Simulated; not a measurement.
# Density of states of PtAs₂ by PBEsol and r²SCAN

Sperrylite (PtAs₂) (space group Pa3̄, No. 205); a = 5.966 Å. The same cell was run with PBEsol and r²SCAN. Each set counts from its own valence-band top. Curves are smoothed (Gaussian, σ = 0.1 eV).

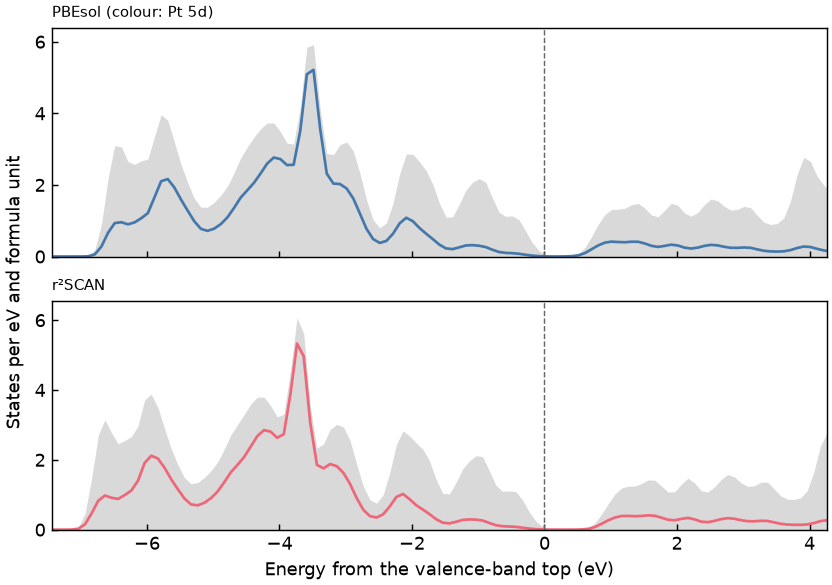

Means are taken over the group of filled bands that holds most of a shell.

```
 level  gap (eV)  mean energy of filled Pt 5d (eV)  mean energy of filled As 4p (eV)
PBEsol      0.30                             −4.03                             −3.47
r²SCAN      0.51                             −4.19                             −3.55
```

The gap is 0.21 eV wider with r²SCAN. Counted from the valence-band top, the filled Pt 5d states lie at −4.03 eV on average with PBEsol and at −4.19 eV with r²SCAN.

The run has no spin–orbit coupling, which matters for Pt.

Unless a measurement is named, the values are calculated.

Wall times of the underlying runs (SCF, bands and DOS, As2Pt, 12 atoms, k-mesh 6×6×6, dense mesh 10×10×10), all on 4 threads of AMD EPYC 9B45 (Zen 5), shared host:

| level | cutoff | wall time |
| --- | --- | --- |
| PBEsol | 420 eV | 20 s |
| r2SCAN | 500 eV | 33 s |
